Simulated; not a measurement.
## Run report: CrCoPt₂, single-point calculation

CrCoPt₂ (P4/mmm, 4 atoms in the cell), computed with DFT, LDA, PAW with the program's default frozen-core files, scalar-relativistic, no spin polarisation.

The structure derives from an entry of the Crystallography Open Database. Its volume is 0.66 times that of the source entry. It belongs to a series of runs on one base structure; here: volume scaled by 0.66, no spin polarisation, PAW files. Figures and captions count atoms from 1; the log counts them from 0 in places.

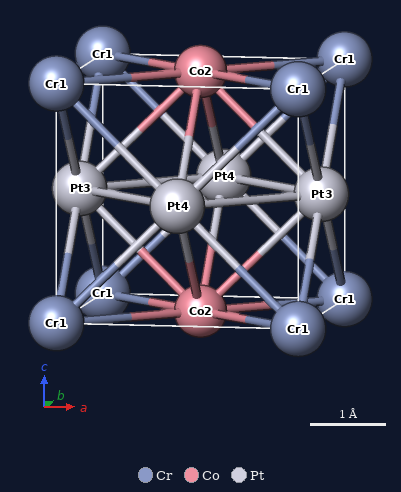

The input geometry (ball-and-stick view of the cell of the calculation, seen slightly off an axis; atoms are numbered from 1 in the order of the input). Near neighbours in the crystal (not all of them lie inside the picture): Cr has 4 Co at 2.35 Å and 8 Pt at 2.33 Å; Co has 4 Cr at 2.35 Å and 8 Pt at 2.33 Å; Pt has 4 Co at 2.33 Å, 4 Cr at 2.33 Å and 4 Pt at 2.35 Å.

## Summary

```csv
quantity,value
outcome,converged
space group (tolerance 0.01 Å),P4/mmm (123)
electrons treated,67
free energy,−32868.7885 eV
Fermi energy,34.043 eV
pressure,224.95 GPa
largest force (length of the vector),under 0.001 eV/Å
hardware,"2 threads of Arm Neoverse V2, 24 GiB of memory available, shared host"
wall time,3.6 s (CPU time 7 s)
peak memory,0.4 GiB
```

## Notes

The run has no spin polarisation, so a magnetic state may lie lower. Spin–orbit coupling is left out, which matters for Pt. The cell is under a pressure of 225 GPa at this level, so it is not at its equilibrium volume.

## The input
```yaml
crystal:
  lattice:
    - [3.3250458393, 0.0, 0.0]
    - [0.0, 3.3250458393, 0.0]
    - [0.0, 0.0, 3.2614877491]
  atoms:
    - { symbol: Cr, position: [0.0, 0.0, 0.0] }
    - { symbol: Co, position: [0.5, 0.5, 0.0] }
    - { symbol: Pt, position: [0.0, 0.5, 0.5] }
    - { symbol: Pt, position: [0.5, 0.0, 0.5] }
kpoints:
  mp_grid: { grid: [8, 8, 8] }
scf:
  occupations: { method: fermi_dirac, width: 0.05 }
  lower_state_search: "off"
hamiltonian:
  xc: lda
  pseudopotentials: { kind: paw }
output:
  forces: true
  stress: true
  eigenvalues: true
  write_density: true
  write_potential: true
  elf: true
  volumetric_format: npy
```

Launch command:
```bash
dft run input.yaml --threads 2 --pin off --max-ram 6144MiB --backend cpu --events-out ev --progress --plain --runs-dir out
```

## Output
```
Engine: dft, aarch64-unknown-linux-gnu
Pseudopotentials: kind: paw
Pseudopotential: Cr, paw, valence charge 14, recommended cutoff 420 eV (normal), Cr.paw
Pseudopotential: Co, paw, valence charge 17, recommended cutoff 420 eV (normal), Co.paw
Pseudopotential: Pt, paw, valence charge 18, recommended cutoff 420 eV (normal), Pt.paw
Functional definition: SPW92
  exchange = slater_x
  correlation = pw_c
Crystal: 4 atoms, lattice volume = 36.059 Å³
Basis set: ecut = 420 eV, 723 PW (Γ)
Bands: 41, of which v1, the nominal top of the filled ones, is band 34 counted from 1 (33 counted from 0)
Symmetry: 16 space group operations
Space group: P4/mmm (ITA 123), of the structure as read, at distance tolerance 3.3e-5 Å
k-points: 75 of 512
Non-local potential: Cr, projectors of the file, l = 0: 3, l = 1: 2, l = 2: 3, l = 3: 1
Non-local potential: Co, projectors of the file, l = 0: 3, l = 1: 2, l = 2: 3, l = 3: 1
Non-local potential: Pt, projectors of the file, l = 0: 3, l = 1: 2, l = 2: 2, l = 3: 1
PAW form: soft (Blöchl's): semilocal exchange-correlation on the pseudo side does not see the compensation charge
PAW frozen core: Cr, regenerated for the run's functional, and the local potential with it (the file was generated under x = pbe(κ = 0.804, μ = 0.2195149727645171), c = pbe(β = 0.06672455060314922))
PAW frozen core: Co, regenerated for the run's functional, and the local potential with it (the file was generated under x = pbe(κ = 0.804, μ = 0.2195149727645171), c = pbe(β = 0.06672455060314922))
PAW frozen core: Pt, regenerated for the run's functional, and the local potential with it (the file was generated under x = pbe(κ = 0.804, μ = 0.2195149727645171), c = pbe(β = 0.06672455060314922))
PAW one-centre angular grid: Cr, 590 points (default); XC on 64 Gauss nodes
PAW one-centre angular grid: Co, 590 points (default); XC on 64 Gauss nodes
PAW one-centre angular grid: Pt, 590 points (default); XC on 64 Gauss nodes
Initial density: superposition of atomic densities (neutral atoms: chi_scale 0, normalization atom), corrected by the library's trained network
Initial wavefunctions: pseudopotential atomic-orbital guess
Functional: x = slater, c = lda
SCF iter   1: F=—  HF=-32868.854962 eV  |F-HF|=—  |Δ(HF+E_count)|=         —  Δρ=3.76e-2  dr2=6.18e-1  ethr=1.77e-3  ⟨swp⟩=6.2  Hψ=11650  notcnv=0  defer=4
preconditioner: auto → Kerker (q_TF=auto, 3.025 Å⁻¹)  [metal: Δε(μ)=0.022 eV  Ē_g=9.654 eV  σ=0.050 eV  W_gap=0.11  n_scr=18 (ndim 8)  ℏωp=36.6 eV  f_vac=0.000  D(μ)=4.86/eV (n_scr^D=80)]
SCF iter   2: F=—  HF=-32868.805388 eV  |F-HF|=—  |Δ(HF+E_count)|=   4.96e-2  Δρ=1.80e-2  dr2=1.65e-1  ethr=9.22e-4  ⟨swp⟩=2.0  Hψ=4110  notcnv=0  defer=39
SCF iter   3: F=—  HF=-32868.789268 eV  |F-HF|=—  |Δ(HF+E_count)|=   1.61e-2  Δρ=2.88e-3  dr2=4.83e-3  ethr=2.47e-4  ⟨swp⟩=2.0  Hψ=3483  notcnv=0  defer=41
SCF iter   4: F=—  HF=-32868.788614 eV  |F-HF|=—  |Δ(HF+E_count)|=   6.53e-4  Δρ=1.29e-3  dr2=4.72e-4  ethr=7.20e-6  ⟨swp⟩=2.1  Hψ=4132  notcnv=0  defer=41
SCF iter   5: F=—  HF=-32868.788491 eV  |F-HF|=—  |Δ(HF+E_count)|=   1.24e-4  Δρ=2.78e-4  dr2=2.15e-5  ethr=7.04e-7  ⟨swp⟩=2.0  Hψ=4348  notcnv=0  defer=41
SCF iter   6: F=—  HF=-32868.788490 eV  |F-HF|=—  |Δ(HF+E_count)|=   1.99e-7  Δρ=1.03e-4  dr2=4.08e-6  ethr=3.20e-8  ⟨swp⟩=2.0  Hψ=5348  notcnv=0  defer=41
SCF iter   7: F=—  HF=-32868.788490 eV  |F-HF|=—  |Δ(HF+E_count)|=   5.01e-7  Δρ=6.35e-5  dr2=1.25e-6  ethr=6.09e-9  ⟨swp⟩=2.0  Hψ=5188  notcnv=0  defer=41
SCF iter   8: F=-32868.788490 eV  HF=-32868.788490 eV  |F-HF|=1.54e-8  |Δ(HF+E_count)|=   9.55e-8  Δρ=1.02e-5  dr2=1.46e-8  ethr=1.49e-10  ⟨swp⟩=11.6  Hψ=21523  notcnv=0
SCF 1 converged in 8 iterations: F = -32868.788490 eV  dr2 = 1.46e-8
  greatest PAW one-centre occupation: 1.003 electrons in one spin orbital (limit 2), on the Co atom at site 1 (counted from 0), in its partial waves of l = 1
SCF converged after 8 iterations
Free energy (F): -32868.788490 eV
Harris-Foulkes:  -32868.788490 eV  (|F-HF|=1.54e-8)
Internal energy: -32868.752320 eV  (E = F + TS)
E sigma→0 (E₀):  -32868.770405 eV
Entropy (-TS):   -0.036170 eV (-9.042 meV/atom)
Fermi energy:    34.042874 eV
--- Per-component energies (eV) ---
  E_band       = 73.575022
  E_kinetic    = 2154.090020
  E_local      = -5160.307405  (includes V_loc(G=0)·N_el)
  E_nonlocal   = 973.160796
  E_hartree    = 2240.006598
  E_xc         = -844.089951
  E_vxc        = -1023.228844  (∫ρ·V_xc dr)
  E_paw        = -20966.943034  (= ΣΔE_a)
  E_vpaw       = -1350.152246  (= ΣTr[D̂ρ^β])
  E_aug_tail   = 0.000666  (compensation charges beyond the density's cutoff)
  E_ewald      = -11266.381126
  E_core_change = 1.711114  (= ΣΔE_core)
  E_smearing   = -0.036170  (= −TS)
  E_closure    = -0.000000  (closes the sum)
  Σ components = -32868.788490   (vs F -32868.788490, Δ=0.00e0)
--- Forces (eV/Å), atoms counted from 1 ---
  atom   1  Cr    -0.00000000     0.00000000     0.00000000
  atom   2  Co     0.00000000     0.00000000     0.00000000
  atom   3  Pt     0.00000000     0.00000000     0.00000000
  atom   4  Pt     0.00000000     0.00000000     0.00000000
  max |Σ_I F_I| component: 3.94e-29 eV/Å
--- Stress (GPa, compression-positive) ---
      232.313900       0.000000       0.000000
        0.000000     232.313900       0.000000
        0.000000       0.000000     210.226736
  P = ⅓ Tr σ = 224.9515 GPa (2249.515 kbar)
--- Band table (eV; the first three rows and the last of 75) ---
  k-point 0: bands = ["-67.0020", "-66.7858", "-60.8770", "-37.2427", "-24.7503", "-24.7145", "-24.7145", "-21.8643", "-21.8643", "-21.2323", "-20.9593", "-20.6716", "-20.6716", "-9.1069", "-9.0334", "-9.0334", "20.3250", "21.6537", "22.7206", "23.1845", "24.0719", "24.0719", "24.6300", "28.8552", "28.8552", "30.4748", "32.1098", "32.7984", "34.2916", "34.7427", "34.7427", "35.5681", "35.7341", "35.7537", "36.0275", "36.4741", "36.4741", "36.9162", "36.9867", "36.9867", "47.2640"]
  k-point 1: bands = ["-67.0015", "-66.7856", "-60.8773", "-37.2438", "-24.7440", "-24.7096", "-24.7096", "-21.8674", "-21.8674", "-21.2404", "-20.9658", "-20.6724", "-20.6724", "-9.1296", "-9.0419", "-9.0419", "20.5602", "21.8141", "22.7917", "23.4355", "24.2365", "24.2365", "24.9667", "28.9934", "28.9934", "30.3006", "32.1808", "32.5874", "33.5928", "33.5928", "34.1025", "35.1275", "35.6671", "35.6671", "35.7180", "35.7453", "35.7555", "36.0839", "38.6841", "38.6841", "47.0014"]
  k-point 2: bands = ["-67.0004", "-66.7853", "-60.8780", "-37.2464", "-24.7288", "-24.6975", "-24.6975", "-21.8749", "-21.8749", "-21.2601", "-20.9816", "-20.6743", "-20.6743", "-9.1840", "-9.0622", "-9.0622", "21.1505", "22.2270", "22.9744", "24.2047", "24.6904", "24.6904", "25.9337", "29.3872", "29.3872", "29.8759", "31.8689", "31.8689", "31.9946", "32.3669", "33.4159", "33.4951", "34.5884", "34.5884", "34.7905", "35.0797", "35.6845", "35.7598", "40.9789", "40.9789", "46.5295"]
  k-point 74: bands = ["-66.8901", "-66.8901", "-60.8777", "-37.2371", "-24.8147", "-24.7310", "-24.7310", "-22.1391", "-21.8961", "-21.1232", "-21.1232", "-20.5771", "-20.5227", "-9.1110", "-9.0450", "-9.0450", "22.7972", "23.1433", "23.1433", "23.5031", "27.8291", "27.8291", "27.9972", "27.9972", "28.9199", "29.1020", "30.7856", "30.9489", "32.5395", "33.1711", "33.1711", "33.4622", "34.2286", "34.2286", "34.4498", "35.2559", "35.4711", "35.8284", "35.8284", "36.2982", "43.7600"]
```

## File rho_z.tsv
```
# z_ang	rho[e/angstrom^3]
# format = dft-planar-average/11
# lattice	3.325045839	0.000000000	0.000000000
# lattice	0.000000000	3.325045839	0.000000000
# lattice	0.000000000	0.000000000	3.261487749
# sites	4
# site	24	0.000000000	0.000000000	0.000000000
# site	27	1.662522920	1.662522920	0.000000000
# site	78	0.000000000	1.662522920	1.630743875
# site	78	1.662522920	0.000000000	1.630743875
0.000000	3.519772e0
0.135895	3.133316e0
0.271791	2.286781e0
0.407686	1.499176e0
0.543581	1.003682e0
0.679477	7.918820e-1
0.815372	8.116149e-1
0.951267	1.038742e0
1.087163	1.436590e0
1.223058	1.930765e0
1.358953	2.409592e0
1.494849	2.754584e0
1.630744	2.880638e0
1.766639	2.754584e0
1.902535	2.409592e0
2.038430	1.930765e0
2.174325	1.436590e0
2.310220	1.038742e0
2.446116	8.116149e-1
2.582011	7.918820e-1
2.717906	1.003682e0
2.853802	1.499176e0
2.989697	2.286781e0
3.125592	3.133316e0
```

## File v_z.tsv
```
# z_ang	v_es[eV]	v_tot[eV]
# format = dft-planar-average/11
# xc	lda
# density_cutoff_ev	1680
# datasets	Cr=:simpson_from_first_knot:soft:shift=-1658495	Co=:simpson_from_first_knot:soft:shift=-1733228	Pt=:simpson_from_first_knot:soft:shift=-1952590
# lattice	3.325045839	0.000000000	0.000000000
# lattice	0.000000000	3.325045839	0.000000000
# lattice	0.000000000	0.000000000	3.261487749
# sites	4
# site	24	0.000000000	0.000000000	0.000000000
# site	27	1.662522920	1.662522920	0.000000000
# site	78	0.000000000	1.662522920	1.630743875
# site	78	1.662522920	0.000000000	1.630743875
0.000000	1.434560e1	-2.212995e0
0.135895	1.482326e1	-1.528442e0
0.271791	1.620848e1	3.936527e-1
0.407686	1.830320e1	3.144362e0
0.543581	2.066399e1	6.037393e0
0.679477	2.233160e1	7.914792e0
0.815372	2.194052e1	7.298756e0
0.951267	1.895695e1	3.658477e0
1.087163	1.427115e1	-1.994549e0
1.223058	9.400126e0	-7.928489e0
1.358953	5.365313e0	-1.288241e1
1.494849	2.718019e0	-1.612916e1
1.630744	1.798410e0	-1.725300e1
1.766639	2.718019e0	-1.612916e1
1.902535	5.365313e0	-1.288241e1
2.038430	9.400126e0	-7.928489e0
2.174325	1.427115e1	-1.994549e0
2.310220	1.895695e1	3.658477e0
2.446116	2.194052e1	7.298756e0
2.582011	2.233160e1	7.914792e0
2.717906	2.066399e1	6.037393e0
2.853802	1.830320e1	3.144362e0
2.989697	1.620848e1	3.936527e-1
3.125592	1.482326e1	-1.528442e0
```

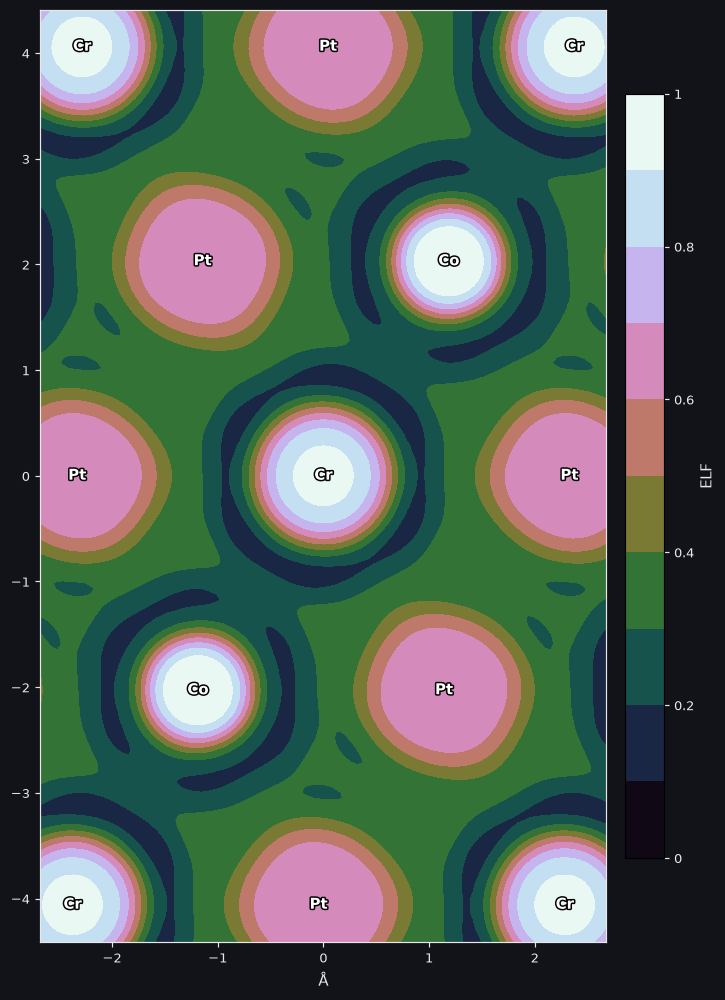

ELF on the (111) plane of the conventional cell. The section cuts through Cr, Co and Pt sites. Cr–Pt (2.33 Å): the ELF is about 0.30 at the midpoint (no shared electron pair). Co–Pt (2.33 Å): the ELF is about 0.30 at the midpoint (no localised pair between them). Cr–Co (2.35 Å): the ELF is about 0.25 at the midpoint (no localised pair between them). Pt–Pt (2.35 Å): the ELF is about 0.30 at the midpoint (no localised pair between them). The strong features right at Cr, Co and Pt lie inside the PAW spheres (semicore, d or f shells) and say nothing about bonding. The fields are those of the smooth PAW valence density.

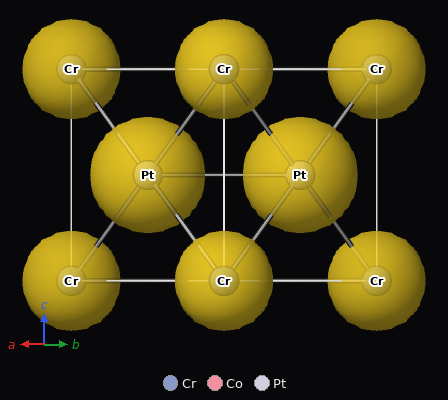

Isosurface of the valence electron density at 1.5 e/Å³ (yellow), seen along [110]. Sticks mark near contacts. The outline is the cell set on symmetry axes. At this value the density breaks into separate islands; it holds about 75 % of the electrons treated as valence (semicore included). It is pinched off along the Cr–Pt (2.33 Å), Co–Pt (2.33 Å), Cr–Co (2.35 Å) and Pt–Pt (2.35 Å) contacts. On the grid the lowest density along these lines, outside the cores, is 0.65 e/Å³ (Cr–Pt, 2.33 Å), 0.65 e/Å³ (Co–Pt, 2.33 Å), 0.48 e/Å³ (Cr–Co, 2.35 Å) and 0.86 e/Å³ (Pt–Pt, 2.35 Å).
